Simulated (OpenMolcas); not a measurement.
## Mn²⁺: multiconfigurational calculation

Mn²⁺, among 6 point charges of −2.2 e at 2.06 Å, octahedron (Oh), whose field is part of the energies. Computed at this level: state-averaged SS-CASPT2, IPEA shift 0.25, imaginary shift 0.1 hartree, closed shells 3s 3p correlated, active space 5 electrons in the shell 3d, basis ANO-RCC-VDZP, DKH2 scalar Hamiltonian, spin-orbit coupling by RASSI with atomic mean-field integrals (OpenMolcas).

Input file:
```
&GATEWAY
Coord
1

Mn 0.0 0.0 0.0
Basis=ANO-RCC-VDZP
Group=XYZ
NoMove
AngMom=0.0 0.0 0.0
AMFI
XField
3 Angstrom 0
2.060000 0.000000 0.000000 -2.200000
0.000000 2.060000 0.000000 -2.200000
0.000000 0.000000 2.060000 -2.200000
&SEWARD
&RASSCF
FileOrb=start.orb
Symmetry=1
Spin=6
nActEl=5 0 0
Inactive=3 6
Ras2=5 0
CIRoot=1 1 1
SDav=1
CIMx=300
Iter=120 100
PrWF=0.3
OrbListing=Nothing
MaxOrb=0
>>> COPY $Project.JobIph JOB001
&RASSCF
FileOrb=start.orb
Symmetry=1
Spin=4
nActEl=5 0 0
Inactive=3 6
Ras2=5 0
CIRoot=24 24 1
SDav=24
CIMx=300
Iter=120 100
PrWF=0.3
OrbListing=Nothing
MaxOrb=0
>>> COPY $Project.JobIph JOB002
&RASSCF
FileOrb=start.orb
Symmetry=1
Spin=2
nActEl=5 0 0
Inactive=3 6
Ras2=5 0
CIRoot=75 75 1
SDav=75
CIMx=300
Iter=120 100
PrWF=0.3
OrbListing=Nothing
MaxOrb=0
>>> COPY $Project.JobIph JOB003
&RASSI
NrOfJobIphs=3 1 24 75
1
1 2 3 4 5 6 7 8 9 10 11 12 13 14 15 16 17 18 19 20 21 22 23 24
1 2 3 4 5 6 7 8 9 10 11 12 13 14 15 16 17 18 19 20 21 22 23 24 25 26 27
28 29 30 31 32 33 34 35 36 37 38 39 40 41 42 43 44 45 46 47 48 49 50 51
52 53 54 55 56 57 58 59 60 61 62 63 64 65 66 67 68 69 70 71 72 73 74 75
IphNames
JOB001
JOB002
JOB003
EJob
SpinOrbit
DIPRint=1.0
SOCoupling=1000.0
Subsets=2
Property=9
'ANGMOM' 1 'ANGMOM' 2 'ANGMOM' 3 'MLTPL  1' 1 'MLTPL  1' 2 'MLTPL  1' 3
'AMFI' 1 'AMFI' 2 'AMFI' 3
SOProperty=3
'ANGMOM' 1 'ANGMOM' 2 'ANGMOM' 3
>>> COPY JOB001 $Project.JobIph
&CASPT2
Multistate=1 1
Frozen=2 3
IPEA=0.25
Imaginary=0.1
MaxIter=60
WThr=0.0 0.3 0.05
PrWF=0.5
NoMix
>>> COPY JOB002 $Project.JobIph
&CASPT2
Multistate=24 1 2 3 4 5 6 7 8 9 10 11 12 13 14 15 16 17 18 19 20 21 22
23 24
NoMult
Frozen=2 3
IPEA=0.25
Imaginary=0.1
MaxIter=60
WThr=0.0 0.3 0.05
PrWF=0.5
NoMix
>>> COPY JOB003 $Project.JobIph
&CASPT2
Multistate=75 1 2 3 4 5 6 7 8 9 10 11 12 13 14 15 16 17 18 19 20 21 22
23 24 25 26 27 28 29 30 31 32 33 34 35 36 37 38 39 40 41 42 43 44 45 46
47 48 49 50 51 52 53 54 55 56 57 58 59 60 61 62 63 64 65 66 67 68 69 70
71 72 73 74 75
NoMult
Frozen=2 3
IPEA=0.25
Imaginary=0.1
MaxIter=60
WThr=0.0 0.3 0.05
PrWF=0.5
NoMix
```

The file start.orb holds starting orbitals from an earlier step. A driver script formed the levels outside the program, from RASSI's spin-orbit matrix and the CASPT2 energies (for multi-state variants, the effective Hamiltonian), averaged over the components of each term or state. The log and the time are those of the CASPT2 step.

Run as:
```bash
OMP_NUM_THREADS=1 MOLCAS_MEM=1689 MOLCAS_PROJECT=a pymolcas a.inp > a.log  # once for each step of the input, in one work folder
```

Log (extracts):
```
--- CASPT2 ---
Orbital specifications:
      -----------------------

      Symmetry species                           1   2
                                                ag  au
      Frozen orbitals                            2   3
      Inactive orbitals                          1   3
      Active orbitals                            5   0
      Secondary orbitals                         7  13
      Deleted orbitals                           0   0
      Number of basis functions                 15  19
Type of calculation                        SS-CASPT2
      Fock operator                              state-specific
      IPEA shift                                 0.25
      Real shift                                 0.00
      Imaginary shift                            0.10
      The input orbitals will be transformed to quasi-canonical
Reference energy:       -1163.3917421586
      E2 (Non-variational):      -0.3092698559
      Shift correction:          -0.0001397505
      E2 (Variational):          -0.3094096064
      Total energy:           -1163.7011517650
      Residual norm:              0.0000002304
      Reference weight:           0.94615
      Contributions to the CASPT2 correlation energy
      Active & Virtual Only:         -0.0686659949
      One Inactive Excited:          -0.1518754319
      Two Inactive Excited:          -0.0887284291
::    CASPT2 Root  1     Total energy:  -1163.70115177
--- CASPT2 ---
Orbital specifications:
      -----------------------

      Symmetry species                           1   2
                                                ag  au
      Frozen orbitals                            2   3
      Inactive orbitals                          1   3
      Active orbitals                            5   0
      Secondary orbitals                         7  13
      Deleted orbitals                           0   0
      Number of basis functions                 15  19
Type of calculation                        SS-CASPT2
      Fock operator                              state-specific
      IPEA shift                                 0.25
      Real shift                                 0.00
      Imaginary shift                            0.10
      The input orbitals will be transformed to quasi-canonical
Reference energy:       -1163.2638830425
      E2 (Non-variational):      -0.3240413861
      Shift correction:          -0.0001574748
      E2 (Variational):          -0.3241988609
      Total energy:           -1163.5880819033
      Residual norm:              0.0000002379
      Reference weight:           0.94301
      Contributions to the CASPT2 correlation energy
      Active & Virtual Only:         -0.0772810392
      One Inactive Excited:          -0.1542538967
      Two Inactive Excited:          -0.0925064502
Reference energy:       -1163.2638830425
      E2 (Non-variational):      -0.3262757261
      Shift correction:          -0.0001677379
      E2 (Variational):          -0.3264434640
      Total energy:           -1163.5903265064
      Residual norm:              0.0000009522
      Reference weight:           0.94173
      Contributions to the CASPT2 correlation energy
      Active & Virtual Only:         -0.0785554949
      One Inactive Excited:          -0.1548572773
      Two Inactive Excited:          -0.0928629539
::    CASPT2 Root  1     Total energy:  -1163.58808190
::    CASPT2 Root  2     Total energy:  -1163.59032651
::    CASPT2 Root  3     Total energy:  -1163.59032800
::    CASPT2 Root  4     Total energy:  -1163.57764987
::    CASPT2 Root  5     Total energy:  -1163.57759378
::    CASPT2 Root  6     Total energy:  -1163.57766491
::    CASPT2 Root  7     Total energy:  -1163.57140027
::    CASPT2 Root  8     Total energy:  -1163.57163357
::    CASPT2 Root  9     Total energy:  -1163.56919863
::    CASPT2 Root 10     Total energy:  -1163.55382276
::    CASPT2 Root 11     Total energy:  -1163.55375463
::    CASPT2 Root 12     Total energy:  -1163.55381666
::    CASPT2 Root 13     Total energy:  -1163.54319866
::    CASPT2 Root 14     Total energy:  -1163.54322565
::    CASPT2 Root 15     Total energy:  -1163.53275009
::    CASPT2 Root 16     Total energy:  -1163.53342757
::    CASPT2 Root 17     Total energy:  -1163.53271377
::    CASPT2 Root 18     Total energy:  -1163.48976892
::    CASPT2 Root 19     Total energy:  -1163.49007245
::    CASPT2 Root 20     Total energy:  -1163.49021429
::    CASPT2 Root 21     Total energy:  -1163.48054658
::    CASPT2 Root 22     Total energy:  -1163.46947502
::    CASPT2 Root 23     Total energy:  -1163.46945853
::    CASPT2 Root 24     Total energy:  -1163.46946875
--- CASPT2 ---
Orbital specifications:
      -----------------------

      Symmetry species                           1   2
                                                ag  au
      Frozen orbitals                            2   3
      Inactive orbitals                          1   3
      Active orbitals                            5   0
      Secondary orbitals                         7  13
      Deleted orbitals                           0   0
      Number of basis functions                 15  19
Type of calculation                        SS-CASPT2
      Fock operator                              state-specific
      IPEA shift                                 0.25
      Real shift                                 0.00
      Imaginary shift                            0.10
      The input orbitals will be transformed to quasi-canonical
Reference energy:       -1163.2108043233
      E2 (Non-variational):      -0.3290271093
      Shift correction:          -0.0001684929
      E2 (Variational):          -0.3291956022
      Total energy:           -1163.5399999256
      Residual norm:              0.0000001777
      Reference weight:           0.94173
      Contributions to the CASPT2 correlation energy
      Active & Virtual Only:         -0.0799343705
      One Inactive Excited:          -0.1587581875
      Two Inactive Excited:          -0.0903345513
Reference energy:       -1163.2108043233
      E2 (Non-variational):      -0.3281825471
      Shift correction:          -0.0001636117
      E2 (Variational):          -0.3283461588
      Total energy:           -1163.5391504821
      Residual norm:              0.0000001872
      Reference weight:           0.94227
      Contributions to the CASPT2 correlation energy
      Active & Virtual Only:         -0.0793961821
      One Inactive Excited:          -0.1585671759
      Two Inactive Excited:          -0.0902191890
::    CASPT2 Root  1     Total energy:  -1163.53999993
::    CASPT2 Root  2     Total energy:  -1163.53915048
::    CASPT2 Root  3     Total energy:  -1163.53922254
::    CASPT2 Root  4     Total energy:  -1163.53139971
::    CASPT2 Root  5     Total energy:  -1163.52618197
::    CASPT2 Root  6     Total energy:  -1163.52579635
::    CASPT2 Root  7     Total energy:  -1163.52539999
::    CASPT2 Root  8     Total energy:  -1163.52468798
::    CASPT2 Root  9     Total energy:  -1163.52459318
::    CASPT2 Root 10     Total energy:  -1163.52450568
::    CASPT2 Root 11     Total energy:  -1163.51883836
::    CASPT2 Root 12     Total energy:  -1163.51886127
::    CASPT2 Root 13     Total energy:  -1163.50973478
::    CASPT2 Root 14     Total energy:  -1163.50948723
::    CASPT2 Root 15     Total energy:  -1163.50931164
::    CASPT2 Root 16     Total energy:  -1163.50918489
::    CASPT2 Root 17     Total energy:  -1163.51111395
::    CASPT2 Root 18     Total energy:  -1163.51112456
::    CASPT2 Root 19     Total energy:  -1163.50216163
::    CASPT2 Root 20     Total energy:  -1163.50212950
::    CASPT2 Root 21     Total energy:  -1163.50206221
::    CASPT2 Root 22     Total energy:  -1163.48828470
::    CASPT2 Root 23     Total energy:  -1163.48829097
::    CASPT2 Root 24     Total energy:  -1163.48749987
::    CASPT2 Root 25     Total energy:  -1163.47601831
::    CASPT2 Root 26     Total energy:  -1163.47850891
::    CASPT2 Root 27     Total energy:  -1163.47888724
::    CASPT2 Root 28     Total energy:  -1163.47854882
::    CASPT2 Root 29     Total energy:  -1163.47490558
::    CASPT2 Root 30     Total energy:  -1163.47472177
```

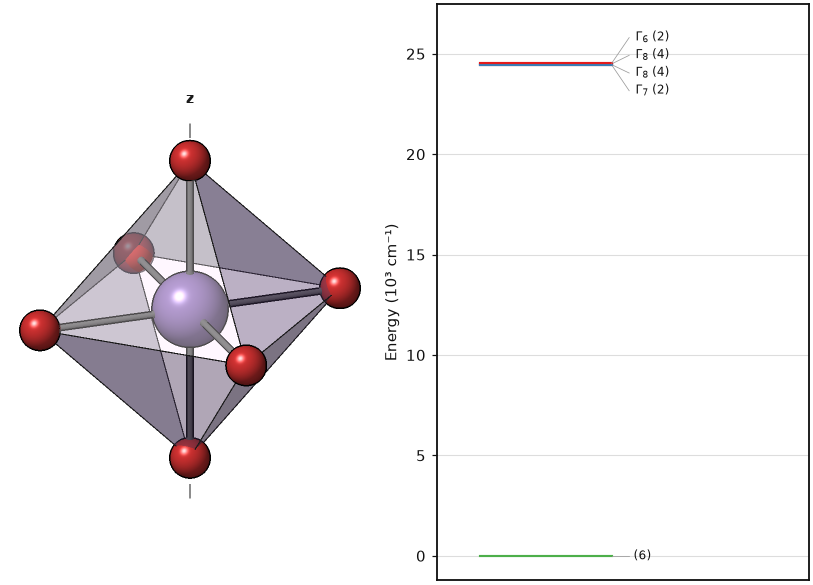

**Figure 1.** Mn²⁺ (3d⁵) among 6 point charges of −2.2 e at 2.06 Å, arranged as: octahedron (Oh), with its levels. Labels give the representation in O, Td, D4 or D3 as the site allows (double group for half-integer spin) where it could be assigned and, in brackets, the degeneracy; spin-free states, where drawn, share the zero of the spin-orbit levels. The ground level is 6-fold degenerate, 100 % from states of spin multiplicity 6. The next level lies at 24,400 cm⁻¹ (Γ₇).

Summary:

```tsv
quantity	value
outcome	converged; degenerate states are split by up to 493 cm⁻¹
energy of the lowest spin-free term	−1163.70115 hartree
energy of the lowest spin-orbit level	−1163.70123 hartree
CASPT2 correlation energy	−0.3094 hartree
largest spread among components of a term	493.0 cm⁻¹
lowest reference weight	0.931
hardware	1 thread of Arm Neoverse V1, 24 GiB of memory available, shared host
wall time	7.7 s
```

Remarks:

The components of ⁴T1, which symmetry makes degenerate, are split by 493 cm⁻¹ in CASPT2, and those of 16 more by over 50 cm⁻¹. This is an artefact; the levels of such states rest on averages and are uncertain by about as much. To bear in mind: point charges lack covalency, field too small at true ligand charges; small active space favours high spin, ground spin may be wrong.
